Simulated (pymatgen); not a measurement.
# BiBrO: X-ray powder diffraction

BiBrO is tetragonal, space group P4/nmm (No. 129). The X-ray powder pattern was calculated from the crystal structure from 5° to 65° for Cu Kα₁ radiation (1.5406 Å) (kinematic theory, neutral, spherical atoms, B factors of 0.6 to 0.9 Å²). Lines under 0.5 % of the strongest are left out.

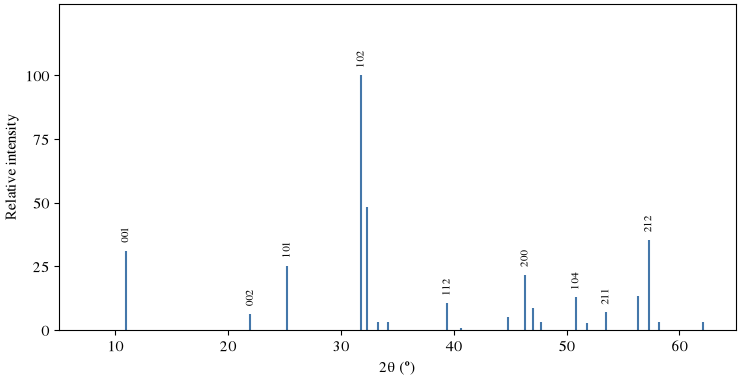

**Which spacing of lattice planes gives the strongest line?** d = λ / (2 sin θ) = 1.5406 / (2 × sin 15.900°) = 2.812 Å; the planes are (102).

**Where would the line at 10.95° stand with Mo Kα radiation (0.71073 Å)?** The spacing stays at 8.077 Å, so sin θ = 0.71073 / (2 × 8.077) = 0.0440 and 2θ = 5.0°.

**(110) stands at 32.30° and (001) at 10.95°. What are a and c of this tetragonal cell?** (110) gives a = d√(h² + k²) = 2.769 × 1.414 = 3.92 Å; (001) gives c = d = 8.077 Å.

Run time: 2.5 s on 1 thread of Arm Neoverse N1, shared host (pymatgen, X-ray powder pattern, BiBrO).
